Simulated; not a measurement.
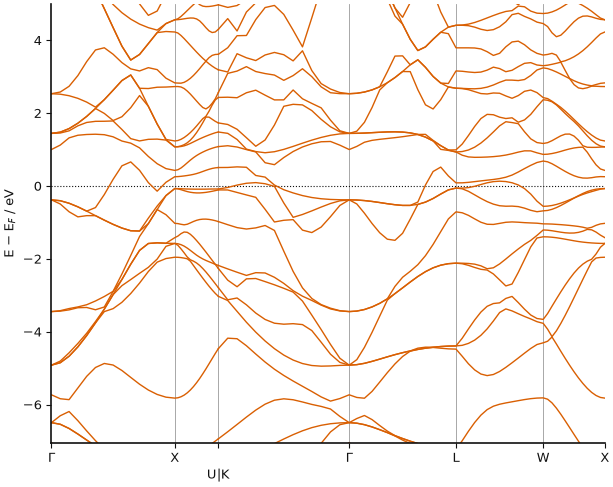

Band structure. Energies are counted from the Fermi level.

Input of the run:

```
crystal:
  lattice:
    - [0.0, 3.7526911581, 3.7526911581]
    - [3.7526911581, 0.0, 3.7526911581]
    - [3.7526911581, 3.7526911581, 0.0]
  atoms:
    - { symbol: Si, position: [0.0, 0.0, 0.0] }
    - { symbol: Ge, position: [0.6245139515, 0.6245139515, 0.1264581454] }
    - { symbol: Ge, position: [0.6245139515, 0.1264581454, 0.6245139515] }
    - { symbol: Ge, position: [0.1264581454, 0.6245139515, 0.6245139515] }
    - { symbol: Ge, position: [0.6245139515, 0.6245139515, 0.6245139515] }
    - { symbol: W, position: [0.25, 0.25, 0.25] }
basis:
  ecutwfc: 420
kpoints:
  mp_grid: { grid: [10, 10, 10] }
  band_path:
    path:
      - [[0.0, 0.0, 0.0], [-0.5, -0.5, 0.0], [-0.375, -0.375, 0.25]]
      - [[-0.375, 0.0, 0.375], [0.0, 0.0, 0.0], [0.0, 0.0, 0.5], [-0.5, -0.25, 0.25], [-0.5, -0.5, 0.0]]
    npoints: 14
hamiltonian:
  xc: pbe
scf:
  occupations: { method: gaussian, width: 0.1 }
  n_extra_bands: 15
output:
  forces: true
  stress: true
  eigenvalues: true
  populations: true
  dos: { projected: true, de: 0.02, nscf_kmesh: { grid: [12, 12, 12] } }
  bader: true
  write_density: true
  write_potential: true
  elf: true
  volumetric_format: npy
```

Command:
```bash
dft run input.yaml --threads 1 --pin off --max-ram 2560MiB --backend cpu --events-out ev --progress --plain --runs-dir out
```

**Is there a gap at the Fermi level?**

A metal: 2 bands cross the Fermi level along this path.

**Which levels at X lie nearest to the Fermi level?**

At X the nearest levels lie 0.07 eV below and 0.26 eV above the Fermi level.

The structure is an invented one, so it need not be a known or stable phase. Spin-orbit coupling is left out, which matters for W.

Cost: the PBE single point behind this (6 atoms in its input) took 62 s (wall time) on one thread of Intel Xeon Gold 6455B (Sapphire Rapids), with a peak memory of 0.61 GiB. The host was shared with other jobs. The program was a development build.
